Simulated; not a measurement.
# Geometry relaxation of Si₂H₇F (part 1 of 2)

- system: Si₂H₇F, SMILES [SiH4].[SiH3]F
- method: RKS PBE0-D4/def2-TZVP

Figures and captions count atoms from 1; the log counts them from 0 in places.

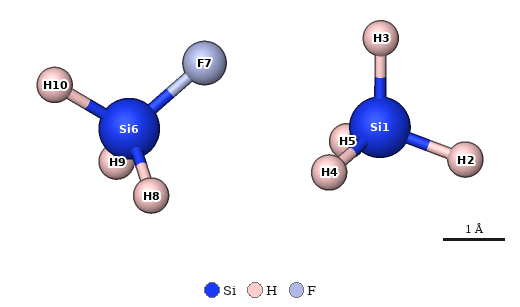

**Figure 1.** The starting structure (ball-and-stick view, seen on its broad side; atoms are numbered from 1 in the order of the input). Bond lengths as drawn: F–Si 1.65 Å and H–Si 1.50 Å.

Input file
```yaml
crystal:
  periodic: [false, false, false]
  atoms:
    - {symbol: Si, position_ang: [-0.105477, -0.029656, -2.041202]}
    - {symbol: H, position_ang: [-0.422623, -0.523555, -3.426960]}
    - {symbol: H, position_ang: [0.925383, 1.056236, -2.129962]}
    - {symbol: H, position_ang: [0.420280, -1.182518, -1.232948]}
    - {symbol: H, position_ang: [-1.366736, 0.494197, -1.415703]}
    - {symbol: Si, position_ang: [0.095569, 0.009389, 2.083295]}
    - {symbol: F, position_ang: [0.534887, 0.950118, 0.806151]}
    - {symbol: H, position_ang: [0.315737, -1.427924, 1.713930]}
    - {symbol: H, position_ang: [-1.350535, 0.265700, 2.389238]}
    - {symbol: H, position_ang: [0.953617, 0.387813, 3.254161]}
basis:
  gaussian: {orbitals: def2-TZVP}
hamiltonian: {xc: pbe0, dispersion: d4}
relax: {f_tol: 0.005, max_steps: 200}
```

Command:
```bash
dft run in.yaml --threads 4 --pin off --events-out ev --progress --plain --max-ram 9574MiB
```

What the program printed
```
Functional definition: PBE0
  name "PBE0"
  cite "Adamo & Barone, J. Chem. Phys. 110, 6158 (1999) doi:10.1063/1.478522"
  cite "Perdew, Burke & Ernzerhof, Phys. Rev. Lett. 77, 3865 (1996) doi:10.1103/PhysRevLett.77.3865"
  parent pbe
  parameter a = 0.25
  parameter kappa = 0.804
  parameter beta = 0.06672455060314922
  exchange = (1 - a)*pbe_x(kappa = kappa, mu = beta*pi^2/3) + a*exact_x
  correlation = pbe_c(beta = beta)
1000 factors; their error is unknown
mean field evaluation 1: about -18577.7173 eV, gradient 3.0e1 eV
mean field evaluation 2: about -18576.1348 eV, gradient 4.7e1 eV
mean field evaluation 4: about -18579.1179 eV, gradient 7.9e-1 eV
mean field evaluation 8: about -18579.1982 eV, gradient 1.2e-1 eV
mean field -18579.19822776 eV, -682.7729414374 hartree, gradient 2.4e-5 eV, S^2 0.000000; 0 other end points of the search recorded, 0 dependent functions left out
the calculation of the forces begins
reference -18579.19826570 eV, -682.7729428315 hartree; 22, 22 occupied and 125, 125 virtual orbitals, 1000 factors
relax step   1: F+E_penalty+E_count = -18579.31955297 eV  Δ(F+E_penalty+E_count) = +0.000e0 eV  max|allowed force component| = 1.032e0 eV/Å  Δτ_max = 0.0000 Å  (24 SCF iters, accepted)
these checks for a lower state are left out or cut short: starts, cluster_reference, orbital_swaps, neighbouring_geometries, increment
1000 factors; their error is unknown
mean field evaluation 16: about -18579.1596 eV, gradient 1.8e0 eV
mean field -18579.24642641 eV, -682.7747127052 hartree, gradient 2.0e-5 eV, S^2 0.000000; 0 other end points of the search recorded, 0 dependent functions left out
[... from here on the field's lines of each further geometry are left out, up to the last ...]
relax step   2: F+E_penalty+E_count = -18579.36288124 eV  Δ(F+E_penalty+E_count) = -4.333e-2 eV  max|allowed force component| = 5.876e-1 eV/Å  Δτ_max = 0.1022 Å  (27 SCF iters, accepted)
relax step   3: F+E_penalty+E_count = -18579.37407436 eV  Δ(F+E_penalty+E_count) = -1.119e-2 eV  max|allowed force component| = 1.585e-1 eV/Å  Δτ_max = 0.0180 Å  (26 SCF iters, accepted)
relax step   4: F+E_penalty+E_count = -18579.37471193 eV  Δ(F+E_penalty+E_count) = -6.376e-4 eV  max|allowed force component| = 1.420e-2 eV/Å  Δτ_max = 0.0131 Å  (27 SCF iters, accepted)
relax step   5: F+E_penalty+E_count = -18579.37475176 eV  Δ(F+E_penalty+E_count) = -3.982e-5 eV  max|allowed force component| = 4.122e-3 eV/Å  Δτ_max = 0.0034 Å  (21 SCF iters, accepted)
relax step   6: F+E_penalty+E_count = -18579.37479427 eV  Δ(F+E_penalty+E_count) = -4.252e-5 eV  max|allowed force component| = 6.507e-3 eV/Å  Δτ_max = 0.0075 Å  (27 SCF iters, accepted)
relax step   7: F+E_penalty+E_count = -18579.37496685 eV  Δ(F+E_penalty+E_count) = -1.726e-4 eV  max|allowed force component| = 4.304e-2 eV/Å  Δτ_max = 0.0625 Å  (26 SCF iters, accepted)
relax step   8: F+E_penalty+E_count = -18579.37511227 eV  Δ(F+E_penalty+E_count) = -1.454e-4 eV  max|allowed force component| = 2.999e-2 eV/Å  Δτ_max = 0.0112 Å  (27 SCF iters, accepted)
relax step   9: F+E_penalty+E_count = -18579.37564153 eV  Δ(F+E_penalty+E_count) = -5.293e-4 eV  max|allowed force component| = 5.543e-2 eV/Å  Δτ_max = 0.1179 Å  (26 SCF iters, accepted)
relax step  10: F+E_penalty+E_count = -18579.37600333 eV  Δ(F+E_penalty+E_count) = -3.618e-4 eV  max|allowed force component| = 6.744e-2 eV/Å  Δτ_max = 0.0552 Å  (26 SCF iters, accepted)
relax step  11: F+E_penalty+E_count = -18579.37643348 eV  Δ(F+E_penalty+E_count) = -4.301e-4 eV  max|allowed force component| = 6.421e-2 eV/Å  Δτ_max = 0.0561 Å  (26 SCF iters, accepted)
relax step  12: F+E_penalty+E_count = -18579.37678084 eV  Δ(F+E_penalty+E_count) = -3.474e-4 eV  max|allowed force component| = 7.525e-2 eV/Å  Δτ_max = 0.0680 Å  (26 SCF iters, accepted)
relax step  13: F+E_penalty+E_count = -18579.37705481 eV  Δ(F+E_penalty+E_count) = -2.740e-4 eV  max|allowed force component| = 5.456e-2 eV/Å  Δτ_max = 0.0221 Å  (27 SCF iters, accepted)
relax step  14: F+E_penalty+E_count = -18579.37739214 eV  Δ(F+E_penalty+E_count) = -3.373e-4 eV  max|allowed force component| = 1.813e-2 eV/Å  Δτ_max = 0.0368 Å  (25 SCF iters, accepted)
relax step  15: F+E_penalty+E_count = -18579.37757527 eV  Δ(F+E_penalty+E_count) = -1.831e-4 eV  max|allowed force component| = 8.781e-3 eV/Å  Δτ_max = 0.0490 Å  (25 SCF iters, accepted)
relax step  16: F+E_penalty+E_count = -18579.37722434 eV  Δ(F+E_penalty+E_count) = +3.509e-4 eV  max|allowed force component| = 6.754e-2 eV/Å  Δτ_max = 0.1167 Å  (27 SCF iters, rejected (line search))
relax step  17: F+E_penalty+E_count = -18579.37779298 eV  Δ(F+E_penalty+E_count) = -2.177e-4 eV  max|allowed force component| = 1.907e-2 eV/Å  Δτ_max = 0.0567 Å  (25 SCF iters, accepted)
relax step  18: F+E_penalty+E_count = -18579.37777216 eV  Δ(F+E_penalty+E_count) = +2.083e-5 eV  max|allowed force component| = 5.352e-2 eV/Å  Δτ_max = 0.0754 Å  (26 SCF iters, rejected (line search))
relax step  19: F+E_penalty+E_count = -18579.37802270 eV  Δ(F+E_penalty+E_count) = -2.297e-4 eV  max|allowed force component| = 1.945e-2 eV/Å  Δτ_max = 0.0364 Å  (26 SCF iters, accepted)
relax step  20: F+E_penalty+E_count = -18579.37839178 eV  Δ(F+E_penalty+E_count) = -3.691e-4 eV  max|allowed force component| = 2.126e-2 eV/Å  Δτ_max = 0.0488 Å  (25 SCF iters, accepted)
relax step  21: F+E_penalty+E_count = -18579.37872825 eV  Δ(F+E_penalty+E_count) = -3.365e-4 eV  max|allowed force component| = 5.343e-2 eV/Å  Δτ_max = 0.0720 Å  (25 SCF iters, accepted)
relax step  22: F+E_penalty+E_count = -18579.37903143 eV  Δ(F+E_penalty+E_count) = -3.032e-4 eV  max|allowed force component| = 5.279e-2 eV/Å  Δτ_max = 0.0181 Å  (27 SCF iters, accepted)
relax step  23: F+E_penalty+E_count = -18579.37966342 eV  Δ(F+E_penalty+E_count) = -6.320e-4 eV  max|allowed force component| = 3.478e-2 eV/Å  Δτ_max = 0.0407 Å  (25 SCF iters, accepted)
relax step  24: F+E_penalty+E_count = -18579.38024402 eV  Δ(F+E_penalty+E_count) = -5.806e-4 eV  max|allowed force component| = 6.164e-2 eV/Å  Δτ_max = 0.1260 Å  (25 SCF iters, accepted)
relax step  25: F+E_penalty+E_count = -18579.38057144 eV  Δ(F+E_penalty+E_count) = -3.274e-4 eV  max|allowed force component| = 2.965e-2 eV/Å  Δτ_max = 0.0105 Å  (21 SCF iters, accepted)
relax step  26: F+E_penalty+E_count = -18579.38072806 eV  Δ(F+E_penalty+E_count) = -1.566e-4 eV  max|allowed force component| = 2.712e-3 eV/Å  Δτ_max = 0.0116 Å  (27 SCF iters, accepted)
relax step  27: F+E_penalty+E_count = -18579.38083914 eV  Δ(F+E_penalty+E_count) = -1.111e-4 eV  max|allowed force component| = 6.681e-3 eV/Å  Δτ_max = 0.0382 Å  (25 SCF iters, accepted)
relax step  28: F+E_penalty+E_count = -18579.38087617 eV  Δ(F+E_penalty+E_count) = -3.703e-5 eV  max|allowed force component| = 7.276e-3 eV/Å  Δτ_max = 0.0268 Å  (25 SCF iters, accepted)
relax step  29: F+E_penalty+E_count = -18579.38089437 eV  Δ(F+E_penalty+E_count) = -1.820e-5 eV  max|allowed force component| = 2.771e-3 eV/Å  Δτ_max = 0.0089 Å  (27 SCF iters, accepted)
relax step  30: F+E_penalty+E_count = -18579.38091566 eV  Δ(F+E_penalty+E_count) = -2.129e-5 eV  max|allowed force component| = 5.679e-3 eV/Å  Δτ_max = 0.0129 Å  (27 SCF iters, accepted)
relax step  31: F+E_penalty+E_count = -18579.38093783 eV  Δ(F+E_penalty+E_count) = -2.217e-5 eV  max|allowed force component| = 1.065e-2 eV/Å  Δτ_max = 0.0150 Å  (26 SCF iters, accepted)
relax step  32: F+E_penalty+E_count = -18579.38095852 eV  Δ(F+E_penalty+E_count) = -2.069e-5 eV  max|allowed force component| = 1.785e-2 eV/Å  Δτ_max = 0.0243 Å  (25 SCF iters, accepted)
relax step  33: F+E_penalty+E_count = -18579.38096638 eV  Δ(F+E_penalty+E_count) = -7.865e-6 eV  max|allowed force component| = 1.674e-2 eV/Å  Δτ_max = 0.0043 Å  (21 SCF iters, accepted)
relax step  34: F+E_penalty+E_count = -18579.38097825 eV  Δ(F+E_penalty+E_count) = -1.186e-5 eV  max|allowed force component| = 1.014e-2 eV/Å  Δτ_max = 0.0070 Å  (21 SCF iters, accepted)
the calculation of the forces begins
reference -18579.25850558 eV, -682.7751566062 hartree; 22, 22 occupied and 125, 125 virtual orbitals, 1000 factors
relax step  35: F+E_penalty+E_count = -18579.38098502 eV  Δ(F+E_penalty+E_count) = -6.776e-6 eV  max|allowed force component| = 3.035e-3 eV/Å  Δτ_max = 0.0109 Å  (26 SCF iters, accepted)
1000 factors; their error is unknown
mean field evaluation 256: about -18579.1798 eV, gradient 9.8e-2 eV
```

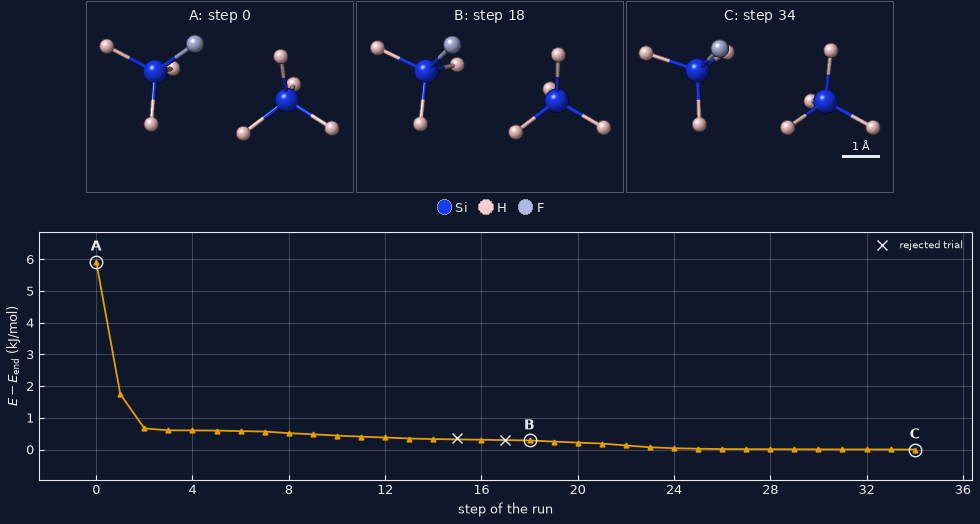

**Figure 2.** Frames of the relaxation (ball-and-stick view, seen at a tilt) above the curves, on which the letters mark them (the first geometry is step 0 here and step 1 in the log).

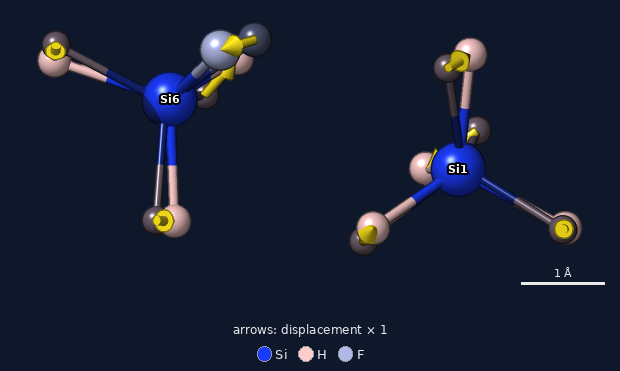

**Figure 3.** Start (faint) and end (solid) with the displacements as yellow arrows, at true length (ball-and-stick view, seen at a tilt). The two geometries are laid on each other by the best rigid fit. Over 34 geometry steps the energy falls by 5.93 kJ/mol. Largest force component: 1 eV/Å at the start, 0.003 eV/Å at the end. The line search rejected the trial steps at points 15, 17 (counted from 0) and went back. The atom that moves furthest after the best rigid fit is H5 (0.77 Å). By element the largest moves are H 0.77 Å, F 0.57 Å, Si 0.07 Å. Among the contacts that change: Si6–F7 1.646 → 1.603 Å, Si1–H2 1.505 → 1.486 Å, Si1–H3 1.500 → 1.483 Å. (Atoms are counted from 1 in the order of the input.)

```
mean field -18579.25846799 eV, -682.7751552249 hartree, gradient 1.7e-5 eV, S^2 0.000000; 1 other end points of the search recorded, 0 dependent functions left out
the calculation of the forces begins
reference -18579.25850558 eV, -682.7751566062 hartree; 22, 22 occupied and 125, 125 virtual orbitals, 1000 factors
Total energy: -18579.38102261 eV, -682.7796590241 hartree
Atom 0 at    -0.080393    -0.088812    -2.013216 Å, force     0.001707    -0.001917     0.000608 eV/Å
Atom 1 at    -0.682617    -0.511525    -3.304278 Å, force    -0.001152     0.000861     0.000480 eV/Å
Atom 2 at     0.472855     1.279993    -2.149821 Å, force    -0.000307     0.000535    -0.000497 eV/Å
Atom 3 at     0.993949    -1.041220    -1.639166 Å, force    -0.000071     0.000689     0.000470 eV/Å
Atom 4 at    -1.138049    -0.100175    -0.968715 Å, force    -0.000288    -0.000013    -0.001325 eV/Å
Atom 5 at     0.059454     0.074431     2.043145 Å, force     0.000956     0.001271    -0.003035 eV/Å
Atom 6 at     1.034756     0.728317     0.952216 Å, force    -0.001645    -0.001158     0.002580 eV/Å
Atom 7 at    -0.110155    -1.360077     1.715393 Å, force     0.000562    -0.000544     0.000806 eV/Å
Atom 8 at    -1.240538     0.782323     1.990553 Å, force     0.000368     0.000587     0.000330 eV/Å
Atom 9 at     0.690841     0.236547     3.373890 Å, force    -0.000130    -0.000311    -0.000416 eV/Å
Dipole moment:    -0.134805    -0.091863     0.198357 e Å
```

Trajectory as extended XYZ (Å, eV, eV/Å), 35 frames, from step=1 to step=35
```
10
Properties=species:S:1:pos:R:3:forces:R:3 step=1 energy=-18579.31955
Si   -0.1055   -0.0297   -2.0412   -0.0089  -0.0143  -0.0541
H    -0.4226   -0.5236   -3.4270    0.0637   0.1018   0.2886
H     0.9254    1.0562   -2.1300   -0.2221  -0.2328   0.0199
H     0.4203   -1.1825   -1.2329   -0.1109   0.2463  -0.1706
H    -1.3667    0.4942   -1.4157    0.2686  -0.1121  -0.1307
Si    0.0956    0.0094    2.0833    0.2440   0.4686  -0.6047
F     0.5349    0.9501    0.8062   -0.3446  -0.7288   1.0316
H     0.3157   -1.4279    1.7139   -0.0483   0.3617   0.0419
H    -1.3505    0.2657    2.3892    0.3373  -0.0337  -0.1248
H     0.9536    0.3878    3.2542   -0.1788  -0.0567  -0.2971
10
Properties=species:S:1:pos:R:3:forces:R:3 step=2 energy=-18579.36288
Si   -0.1113   -0.0339   -2.1143   -0.0150  -0.0250  -0.0121
H    -0.4263   -0.5234   -3.4867    0.0169   0.0285   0.0662
H     0.9097    1.0426   -2.1980   -0.0463  -0.0455   0.0080
H     0.4103   -1.1738   -1.3108   -0.0199   0.0605  -0.0334
H    -1.3590    0.4846   -1.4904    0.0640  -0.0182  -0.0255
Si    0.1000    0.0082    2.1616    0.2078   0.4460  -0.5819
F     0.5412    0.9497    0.9081   -0.2170  -0.4603   0.5876
H     0.3187   -1.4077    1.7717   -0.0098   0.0740   0.0300
H    -1.3350    0.2676    2.4414    0.0765  -0.0196  -0.0017
H     0.9518    0.3860    3.3175   -0.0571  -0.0403  -0.0372
10
Properties=species:S:1:pos:R:3:forces:R:3 step=3 energy=-18579.37407
Si   -0.1119   -0.0350   -2.1084    0.0014   0.0010  -0.0013
H    -0.4252   -0.5206   -3.4768   -0.0056  -0.0084  -0.0172
H     0.9048    1.0392   -2.1899    0.0181   0.0190  -0.0034
H     0.4112   -1.1675   -1.3050    0.0067  -0.0197   0.0095
H    -1.3527    0.4850   -1.4842   -0.0222   0.0061   0.0095
Si    0.1016    0.0119    2.1504    0.0480   0.1031  -0.1585
F     0.5342    0.9331    0.9076   -0.0242  -0.0545   0.0900
H     0.3193   -1.4003    1.7680    0.0005  -0.0402   0.0115
H    -1.3279    0.2690    2.4320   -0.0311  -0.0038   0.0229
H     0.9466    0.3850    3.3063    0.0085  -0.0026   0.0370
10
Properties=species:S:1:pos:R:3:forces:R:3 step=4 energy=-18579.37471
Si   -0.1126   -0.0356   -2.1149   -0.0010  -0.0023  -0.0042
H    -0.4267   -0.5220   -3.4837   -0.0012  -0.0004  -0.0024
H     0.9048    1.0397   -2.1968    0.0009   0.0017   0.0006
H     0.4107   -1.1697   -1.3119    0.0019  -0.0010   0.0031
H    -1.3550    0.4835   -1.4901   -0.0014   0.0014   0.0033
Si    0.1031    0.0144    2.1528    0.0088   0.0142  -0.0069
F     0.5393    0.9385    0.9184    0.0005   0.0007  -0.0051
H     0.3208   -1.4003    1.7727   -0.0027  -0.0049   0.0012
H    -1.3278    0.2694    2.4376   -0.0059  -0.0045   0.0006
H     0.9435    0.3818    3.3159    0.0000  -0.0048   0.0098
10
Properties=species:S:1:pos:R:3:forces:R:3 step=5 energy=-18579.37475
Si   -0.1131   -0.0361   -2.1152    0.0003   0.0003   0.0006
H    -0.4278   -0.5223   -3.4841   -0.0008  -0.0002   0.0014
H     0.9039    1.0397   -2.1970   -0.0005  -0.0001  -0.0010
H     0.4112   -1.1696   -1.3116    0.0002   0.0000  -0.0009
H    -1.3549    0.4830   -1.4889    0.0000  -0.0005   0.0003
Si    0.1040    0.0157    2.1522   -0.0004  -0.0035   0.0041
F     0.5422    0.9402    0.9190    0.0015   0.0024  -0.0027
H     0.3204   -1.3995    1.7723    0.0016   0.0007  -0.0011
H    -1.3280    0.2686    2.4351    0.0008   0.0021  -0.0013
H     0.9422    0.3802    3.3183   -0.0029  -0.0011   0.0006
10
Properties=species:S:1:pos:R:3:forces:R:3 step=6 energy=-18579.37479
Si   -0.1138   -0.0367   -2.1138    0.0008   0.0006   0.0001
H    -0.4306   -0.5234   -3.4822   -0.0009  -0.0002   0.0018
H     0.9023    1.0400   -2.1977   -0.0011  -0.0008  -0.0007
H     0.4128   -1.1697   -1.3110   -0.0001   0.0010  -0.0010
H    -1.3550    0.4816   -1.4855    0.0009  -0.0008   0.0005
Si    0.1046    0.0164    2.1504   -0.0010  -0.0044   0.0065
F     0.5489    0.9430    0.9210    0.0005  -0.0001   0.0009
H     0.3218   -1.3984    1.7688    0.0008   0.0027  -0.0017
H    -1.3284    0.2697    2.4282    0.0022   0.0018  -0.0038
H     0.9375    0.3772    3.3216   -0.0021   0.0002  -0.0026
10
Properties=species:S:1:pos:R:3:forces:R:3 step=7 energy=-18579.37497
Si   -0.1183   -0.0397   -2.1008    0.0011  -0.0004   0.0017
H    -0.4568   -0.5323   -3.4619    0.0001   0.0019   0.0059
H     0.8893    1.0436   -2.2049   -0.0061  -0.0052  -0.0003
H     0.4293   -1.1673   -1.3038   -0.0011   0.0064  -0.0044
H    -1.3517    0.4719   -1.4508    0.0070  -0.0012  -0.0011
Si    0.1084    0.0198    2.1356    0.0032   0.0131   0.0002
F     0.6021    0.9598    0.9336   -0.0137  -0.0267   0.0430
H     0.3313   -1.3912    1.7425   -0.0007   0.0092   0.0003
H    -1.3332    0.2780    2.3664    0.0224   0.0009  -0.0114
H     0.8997    0.3573    3.3441   -0.0122   0.0020  -0.0338
10
Properties=species:S:1:pos:R:3:forces:R:3 step=8 energy=-18579.37511
Si   -0.1182   -0.0392   -2.0982    0.0019   0.0018   0.0011
H    -0.4635   -0.5328   -3.4572   -0.0008   0.0007   0.0050
H     0.8872    1.0452   -2.2086   -0.0037  -0.0033  -0.0005
H     0.4354   -1.1654   -1.3035   -0.0015   0.0044  -0.0037
H    -1.3484    0.4718   -1.4419    0.0048  -0.0023  -0.0006
Si    0.1079    0.0188    2.1333    0.0039   0.0123   0.0016
F     0.6090    0.9567    0.9333   -0.0094  -0.0187   0.0300
H     0.3317   -1.3927    1.7430   -0.0009   0.0055   0.0011
H    -1.3343    0.2792    2.3554    0.0162  -0.0002  -0.0083
H     0.8933    0.3583    3.3446   -0.0105  -0.0001  -0.0258
10
Properties=species:S:1:pos:R:3:forces:R:3 step=9 energy=-18579.37564
Si   -0.1195   -0.0361   -2.0733   -0.0089  -0.0043  -0.0017
H    -0.5291   -0.5402   -3.4118    0.0081   0.0086   0.0247
H     0.8659    1.0607   -2.2391   -0.0171  -0.0127   0.0036
H     0.4882   -1.1520   -1.3026   -0.0074   0.0137  -0.0147
H    -1.3227    0.4610   -1.3560    0.0245  -0.0060  -0.0124
Si    0.1069    0.0155    2.1080    0.0037   0.0554  -0.0199
F     0.6921    0.9439    0.9373   -0.0257  -0.0382   0.0539
H     0.3394   -1.3992    1.7363   -0.0023  -0.0028   0.0026
H    -1.3451    0.2930    2.2388    0.0498  -0.0072  -0.0036
H     0.8239    0.3532    3.3624   -0.0248  -0.0066  -0.0325
10
Properties=species:S:1:pos:R:3:forces:R:3 step=10 energy=-18579.37600
Si   -0.1206   -0.0351   -2.0647   -0.0065   0.0033  -0.0046
H    -0.5616   -0.5386   -3.3937    0.0082   0.0086   0.0326
H     0.8520    1.0695   -2.2544   -0.0160  -0.0153   0.0049
H     0.5162   -1.1478   -1.3125   -0.0146   0.0172  -0.0167
H    -1.3072    0.4550   -1.3148    0.0274  -0.0152  -0.0165
Si    0.1066    0.0129    2.0992   -0.0041   0.0674  -0.0195
F     0.7325    0.9297    0.9410   -0.0228  -0.0345   0.0398
H     0.3415   -1.4057    1.7451   -0.0018  -0.0053   0.0036
H    -1.3469    0.3011    2.1842    0.0507  -0.0127  -0.0021
H     0.7876    0.3589    3.3707   -0.0205  -0.0134  -0.0215
10
Properties=species:S:1:pos:R:3:forces:R:3 step=11 energy=-18579.37643
Si   -0.1220   -0.0342   -2.0581   -0.0105  -0.0049   0.0025
H    -0.5916   -0.5328   -3.3789    0.0087   0.0104   0.0268
H     0.8367    1.0796   -2.2625   -0.0135  -0.0141   0.0040
H     0.5400   -1.1476   -1.3291   -0.0129   0.0202  -0.0154
H    -1.2943    0.4408   -1.2764    0.0267  -0.0132  -0.0172
Si    0.1074    0.0129    2.0919   -0.0008   0.0642  -0.0340
F     0.7760    0.9152    0.9458   -0.0278  -0.0392   0.0459
H     0.3429   -1.4106    1.7576   -0.0021  -0.0016   0.0028
H    -1.3457    0.3117    2.1291    0.0476  -0.0116  -0.0004
H     0.7507    0.3647    3.3807   -0.0154  -0.0102  -0.0150
```

The PBE0-D4/def2-TZVP relaxation behind this (10 atoms in its input) took 41 s on 4 threads of Arm Neoverse V2. The host was shared, so the time is rough. The program was a development build.
